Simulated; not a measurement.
## Geometry relaxation, with input and output: Si16C15 (charge +1) (part 1 of 3)

- system: Si16C15 (defect cell, 31 atoms in the cell, total charge +1)
- method: DFT PBE, scalar-relativistic, plane waves, PAW, spin-polarised

The structure derives from a Materials Project entry. It belongs to a series of runs on one base structure; here: C vacancy (site b), charge +1, atoms relaxed at the host's cell, started again with a moment of 3 μB.

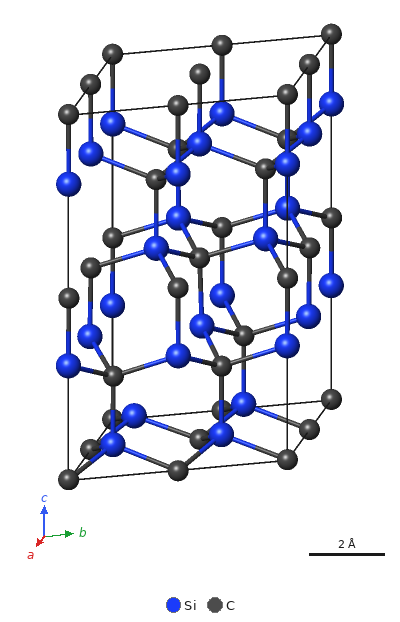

**Figure 1.** The starting structure (ball-and-stick view of the cell of the calculation, seen slightly off an axis). Near neighbours in the crystal (not all of them lie inside the picture): Si has 3 C at 1.87 to 1.89 Å; Si has 4 C at 1.88 to 1.94 Å; C has 4 Si at 1.87 to 1.94 Å.

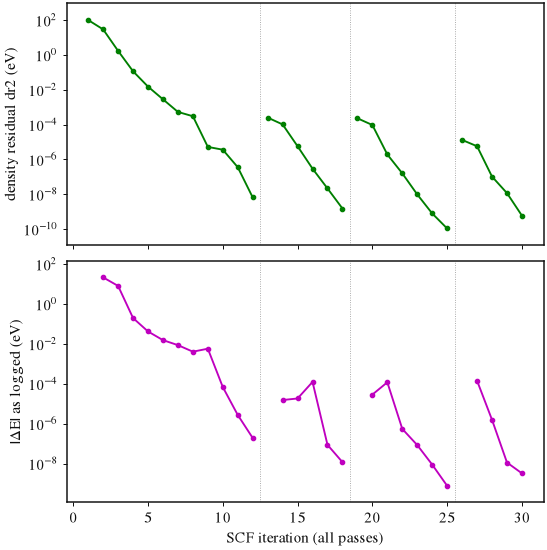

**Figure 2.** Convergence of the self-consistent field: density residual dr2 and size of the energy change against the SCF iteration. The dotted lines part the SCF passes of the relaxation: geometry steps, rejected trials and re-solves on a re-selected basis. The passes take 12, 6, 7 and 5 iterations.

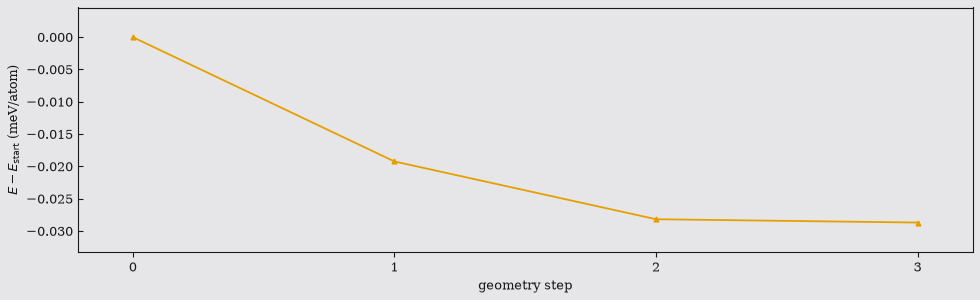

**Figure 3.** Progress of the relaxation, step by step (the first geometry is step 0 here and step 1 in the log). Over 3 geometry steps the energy falls by next to nothing (0.0 meV per atom). The largest force component goes from 0.072 to 0.0033 eV/Å. Si9 moves most: 0.013 Å. Largest moves by element: Si 0.013 Å, C 0.003 Å. The cell stays as it was. Distances before and after: Si8–C23 1.938 → 1.932 Å. (Atoms are counted from 1 in the order of the input.)

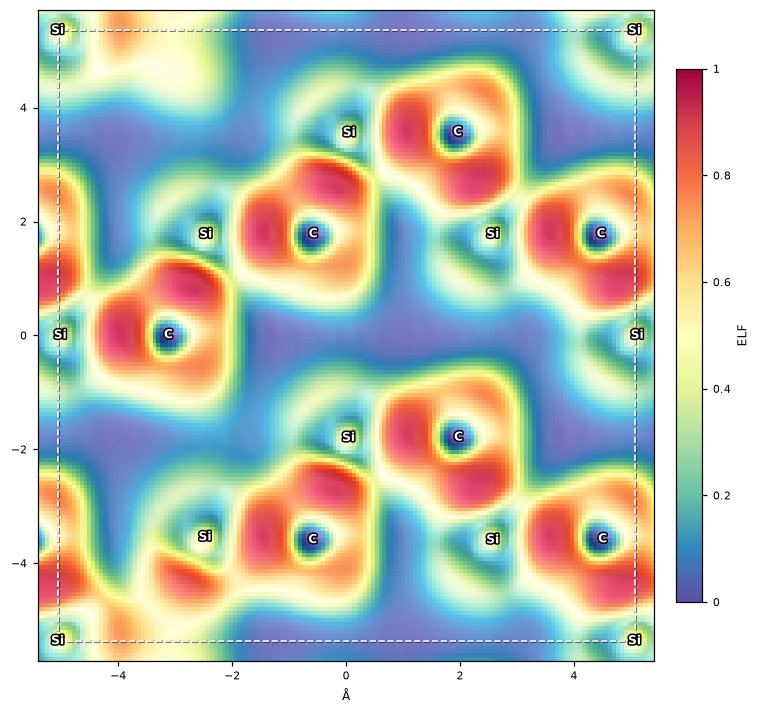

**Figure 4.** ELF on the (110) plane of the calculation cell. Si–C (1.87 Å): the ELF peaks at about 0.90 between the atoms, which marks localised, shared-pair bonding. Si–C (1.93 Å): the ELF peaks at about 0.90 between the atoms, which marks localised, shared-pair bonding. In a PAW calculation such maps are meaningful between the atoms, not at the nuclei.

The input and output of the run follow.

The input:
```yaml
crystal:
  lattice:
    - [3.0941201777, -5.3591733641, 0.0]
    - [-6.1882403654, 5.8e-09, 0.0]
    - [0.0, 0.0, -10.1293391947]
  atoms:
    - { symbol: Si, position: [0.3330686023, 0.1665222866, 0.0578709502], spin: 0.75 }
    - { symbol: Si, position: [0.834833968, 0.1700634791, 0.0616773577] }
    - { symbol: Si, position: [0.3313437035, 0.6664001529, 0.0618873997] }
    - { symbol: Si, position: [0.8346461469, 0.6664089477, 0.0618906521] }
    - { symbol: Si, position: [0.1664962652, 0.3348298986, 0.5627317645] }
    - { symbol: Si, position: [0.6679152865, 0.3348263485, 0.5627314496] }
    - { symbol: Si, position: [0.1667546919, 0.8339178094, 0.5625601084] }
    - { symbol: Si, position: [0.6670581399, 0.8345263658, 0.5611712323] }
    - { symbol: Si, position: [0.5052075677, 0.5108461373, 0.313424121], spin: 0.75 }
    - { symbol: Si, position: [1.0007890874, 0.5020133864, 0.3140440163] }
    - { symbol: Si, position: [0.5060912625, 0.9985243476, 0.3128050919], spin: 0.75 }
    - { symbol: Si, position: [0.9920379213, 0.9985424848, 0.3128087632], spin: 0.75 }
    - { symbol: Si, position: [0.0021322403, 0.001762438, 0.8115333103] }
    - { symbol: Si, position: [0.4992309701, 0.0017598248, 0.8115332495] }
    - { symbol: Si, position: [0.0003297883, 0.5010719364, 0.8116167021] }
    - { symbol: Si, position: [0.4990596806, 0.4985276499, 0.8117550366] }
    - { symbol: C, position: [0.8359195356, 0.1722639827, 0.2489751928] }
    - { symbol: C, position: [0.3311242947, 0.667158658, 0.249230158] }
    - { symbol: C, position: [0.8356083053, 0.6671562521, 0.2492314895] }
    - { symbol: C, position: [0.1668620253, 0.3341327347, 0.7506857549] }
    - { symbol: C, position: [0.666858604, 0.3341290751, 0.7506850397] }
    - { symbol: C, position: [0.1670275762, 0.8344517737, 0.7505144924] }
    - { symbol: C, position: [0.6666780171, 0.8337515301, 0.7524807401] }
    - { symbol: C, position: [0.002407435, 0.0023359272, 0.4994092903] }
    - { symbol: C, position: [0.4995141576, 0.0023383581, 0.4994064876] }
    - { symbol: C, position: [0.0004585011, 0.5013366866, 0.5001852041] }
    - { symbol: C, position: [0.4992365312, 0.4988851878, 0.499504742] }
    - { symbol: C, position: [0.5001240912, 0.0008264046, 1.0021017068] }
    - { symbol: C, position: [1.000320293, 0.0008349942, 1.0021044569] }
    - { symbol: C, position: [0.4997813655, 0.4999691419, 1.0027040941] }
    - { symbol: C, position: [1.0003430729, 0.5011035837, 0.9991691086] }
  host:
    lattice:
      - [3.0941201827, -2.9e-09, 0.0]
      - [-1.5470600888, 2.679586682, 0.0]
      - [0.0, 0.0, 10.1293391947]
    atoms:
      - { symbol: Si, position: [0.6666666667, 0.3333333333, 0.9378441882] }
      - { symbol: Si, position: [0.3333333333, 0.6666666667, 0.4378441882] }
      - { symbol: Si, position: [0.0, 0.0, 0.6878995562] }
      - { symbol: Si, position: [0.0, 0.0, 0.1878995562] }
      - { symbol: C, position: [0.6666666667, 0.3333333333, 0.7498074459] }
      - { symbol: C, position: [0.3333333333, 0.6666666667, 0.2498074459] }
      - { symbol: C, position: [0.0, 0.0, 0.5004478097] }
      - { symbol: C, position: [0.0, 0.0, 0.0004478097] }
total_charge: 1
basis:
  ecutwfc: 420
  xc_grid: 2
kpoints:
  mp_grid: { grid: [2, 2, 2], shift: [0.0, 0.0, 0.0] }
hamiltonian:
  xc: pbe
scf:
  occupations: { method: gaussian, width: 0.01 }
output:
  forces: true
  stress: false
  eigenvalues: true
  populations: true
  charged_corrections:
    defect_position: [0.33333333, 0.16666667, 0.25019255]
    epsilon: [[10.3445, 0.0, 0.0], [0.0, 10.3445, 0.0], [0.0, 0.0, 11.0257]]
  write_density: true
  write_potential: true
  elf: true
  volumetric_format: npy
magnetization:
  spin_polarized: true
relax:
  adjacent_minimum: "off"
  f_tol: 0.025
  max_steps: 45
```

Command:
```bash
dft run input.yaml --threads 4 --pin off --max-ram 8192MiB --backend cpu --events-out ev --progress --plain --runs-dir out
```

The program's output:
```
Engine: dft, x86_64-unknown-linux-gnu
Pseudopotentials: kind: paw
Pseudopotential: Si, paw, valence charge 4, recommended cutoff 420 eV (normal), Si.paw
Pseudopotential: C, paw, valence charge 4, recommended cutoff 420 eV (normal), C.paw
Functional definition: PBE
  parameter kappa = 0.804
  parameter beta = 0.06672455060314922
  exchange = pbe_x(kappa = kappa, mu = beta*pi^2/3)
  correlation = pbe_c(beta = beta)
Crystal: 31 atoms, lattice volume = 335.928 Å³
Basis set: ecut = 420 eV, 6603 PW (Γ), exchange–correlation on 90×90×144 points (8 copies of the dense FFT grid, shifted against one another)
Bands: 94, of which v1, the nominal top of the filled ones, is band 62 counted from 1 (61 counted from 0)
Symmetry: 1 space group operations
Space group: P1 (ITA 1), of the structure as read, at distance tolerance 7.0e-5 Å
Magnetic group: BNS 1.1 (UNI 1), of the structure as read, at distance tolerance 7.0e-5 Å
k-points: 8
Non-local potential: Si, projectors of the file, l = 0: 2, l = 1: 2, l = 2: 2
Non-local potential: C, projectors of the file, l = 0: 2, l = 1: 2, l = 2: 1
PAW form: soft (Blöchl's): semilocal exchange-correlation on the pseudo side does not see the compensation charge
PAW one-centre angular grid: Si, 110 points (default); XC on 64 Gauss nodes
PAW one-centre angular grid: C, 110 points (default); XC on 64 Gauss nodes
Initial density: superposition of atomic densities (chi_scale 0.1, normalization cell)
Starting moments: Σ|m| = 3 μB on 4 of 31 sites
Initial wavefunctions: pseudopotential atomic-orbital guess
Functional: x = pbe(κ = 0.804, μ = 0.2195149727645171), c = pbe(β = 0.06672455060314922)
SCF iter   1: F=—  HF=-13979.002327 eV  |F-HF|=—  |Δ(HF+E_count)|=         —  Δρ=7.61e-2 (↑7.57e-2 ↓7.61e-2)  dr2=9.99e1  dr2_m=1.25e-1  M=1.000 μB ∫|m|=1.178 μB  β_m=0.30  ethr=3.10e-3  ⟨swp⟩=6.0  Hψ=6839  notcnv=0  defer=145
preconditioner: auto → Resta (q_TF=auto, 2.308 Å⁻¹)  ε∞=4.2  [insulator: Δε(μ)=0.162 eV  Ē_g=12.594 eV  σ=0.010 eV  W_gap=1.00  n_scr=66 (ndim 8)  ℏωp=22.5 eV  f_vac=0.000  D(μ)=0.00/eV (n_scr^D=0)  ε∞_Penn≈4.2]
spin=Collinear: Resta preconditioning applied to the charge; magnetization (m = ρ↑ − ρ↓) channel mixes plain (no charge-response kernel on spin).
SCF iter   2: F=—  HF=-13957.607948 eV  |F-HF|=—  |Δ(HF+E_count)|=    2.14e1  Δρ=4.13e-2 (↑4.13e-2 ↓4.13e-2)  dr2=2.90e1  dr2_m=8.50e-2  M=0.570 μB ∫|m|=0.808 μB  β_m=0.30  ethr=3.10e-3  ⟨swp⟩=3.0  Hψ=2960  notcnv=0  defer=402
SCF iter   3: F=—  HF=-13949.622719 eV  |F-HF|=—  |Δ(HF+E_count)|=    7.99e0  Δρ=1.53e-2 (↑1.47e-2 ↓1.53e-2)  dr2=1.69e0  dr2_m=4.60e-2  M=0.500 μB ∫|m|=0.726 μB  β_m=0.30  ethr=3.10e-3  ⟨swp⟩=3.1  Hψ=2923  notcnv=0  defer=400
SCF iter   4: F=—  HF=-13949.426881 eV  |F-HF|=—  |Δ(HF+E_count)|=   1.96e-1  Δρ=4.65e-3 (↑4.19e-3 ↓4.65e-3)  dr2=1.14e-1  dr2_m=2.36e-2  M=0.500 μB ∫|m|=0.666 μB  β_m=0.30  ethr=1.38e-3  ⟨swp⟩=2.0  Hψ=1781  notcnv=0  defer=400
SCF iter   5: F=—  HF=-13949.468471 eV  |F-HF|=—  |Δ(HF+E_count)|=   4.16e-2  Δρ=2.39e-3 (↑2.36e-3 ↓2.39e-3)  dr2=1.50e-2  dr2_m=1.28e-2  M=0.500 μB ∫|m|=0.626 μB  β_m=0.30  ethr=9.28e-5  ⟨swp⟩=3.4  Hψ=2258  notcnv=0  defer=400
SCF iter   6: F=—  HF=-13949.483773 eV  |F-HF|=—  |Δ(HF+E_count)|=   1.53e-2  Δρ=1.64e-3 (↑1.56e-3 ↓1.64e-3)  dr2=2.80e-3  dr2_m=7.12e-3  M=0.500 μB ∫|m|=0.600 μB  β_m=0.30  ethr=1.22e-5  ⟨swp⟩=3.2  Hψ=2162  notcnv=0  defer=400
SCF iter   7: F=—  HF=-13949.492371 eV  |F-HF|=—  |Δ(HF+E_count)|=   8.60e-3  Δρ=1.18e-3 (↑1.16e-3 ↓1.18e-3)  dr2=5.28e-4  dr2_m=3.99e-3  M=0.500 μB ∫|m|=0.584 μB  β_m=0.30  ethr=2.28e-6  ⟨swp⟩=2.2  Hψ=2301  notcnv=0  defer=400
Mixer restart at iter 7: flushing history
spin-set hold released at iteration 7 (site moments contracting): the magnetisation degrees of freedom join the quasi-Newton model from the next iteration; the mixer history was flushed
SCF iter   8: F=—  HF=-13949.496401 eV  |F-HF|=—  |Δ(HF+E_count)|=   4.03e-3  Δρ=8.88e-4 (↑8.79e-4 ↓8.88e-4)  dr2=2.99e-4  dr2_m=2.28e-3  M=0.500 μB ∫|m|=0.573 μB  β_m=0.65  ethr=4.29e-7  ⟨swp⟩=2.0  Hψ=2120  notcnv=0  defer=400
SCF iter   9: F=—  HF=-13949.502088 eV  |F-HF|=—  |Δ(HF+E_count)|=   5.69e-3  Δρ=1.14e-4 (↑1.14e-4 ↓1.10e-4)  dr2=5.17e-6  dr2_m=3.77e-5  M=0.500 μB ∫|m|=0.556 μB  β_m=0.82  ethr=2.43e-7  ⟨swp⟩=3.2  Hψ=3155  notcnv=0  defer=400
SCF iter  10: F=—  HF=-13949.502156 eV  |F-HF|=—  |Δ(HF+E_count)|=   6.80e-5  Δρ=2.48e-5 (↑2.38e-5 ↓2.48e-5)  dr2=3.58e-6  dr2_m=1.42e-6  M=0.500 μB ∫|m|=0.557 μB  β_m=0.84  ethr=4.20e-9  ⟨swp⟩=21.9  Hψ=18176  notcnv=0
SCF iter  11: F=—  HF=-13949.502158 eV  |F-HF|=—  |Δ(HF+E_count)|=   2.71e-6  Δρ=6.94e-6 (↑5.95e-6 ↓6.94e-6)  dr2=3.53e-7  dr2_m=8.25e-8  M=0.500 μB ∫|m|=0.557 μB  β_m=0.81  ethr=2.91e-9  ⟨swp⟩=11.4  Hψ=10897  notcnv=0
SCF iter  12: F=-13949.502159 eV  HF=-13949.502158 eV  |F-HF|=3.51e-8  |Δ(HF+E_count)|=   1.90e-7  Δρ=2.27e-6 (↑2.17e-6 ↓2.27e-6)  dr2=6.49e-9  dr2_m=1.42e-8  M=0.500 μB ∫|m|=0.557 μB  ethr=2.87e-10  ⟨swp⟩=8.1  Hψ=8097  notcnv=0
SCF 1 converged in 12 iterations: F = -13949.502159 eV  dr2 = 6.49e-9
  greatest PAW one-centre occupation: 0.649 electrons in one spin orbital (limit 2), on the C atom at site 16 (counted from 0), in its partial waves of l = 0
relax step   1: F+E_penalty+E_count = -13949.50215851 eV  Δ(F+E_penalty+E_count) = +0.000e0 eV  max|allowed force component| = 7.195e-2 eV/Å  Δτ_max = 0.0000 Å  (12 SCF iters, dr2 threshold 1.56e-5 eV, accepted)
Initial density: handed on by an earlier stage of this run
Starting moments: Σ|m| = 3 μB on 4 of 31 sites; this step starts from the density that it was given
Initial wavefunctions: those handed on with the density
iter 1 solved again at ethr=2.02e-7 eV; its pass at ethr=3.10e-3 eV (dr2=2.49e-4 eV) is discarded
```

Timing: the PBE relaxation behind this (31 atoms in its input) took 24 s (wall time) on 4 threads of Intel Xeon 6975P-C (Granite Rapids), with a peak memory of 1.4 GiB. The machine was shared, and the program was a development build.
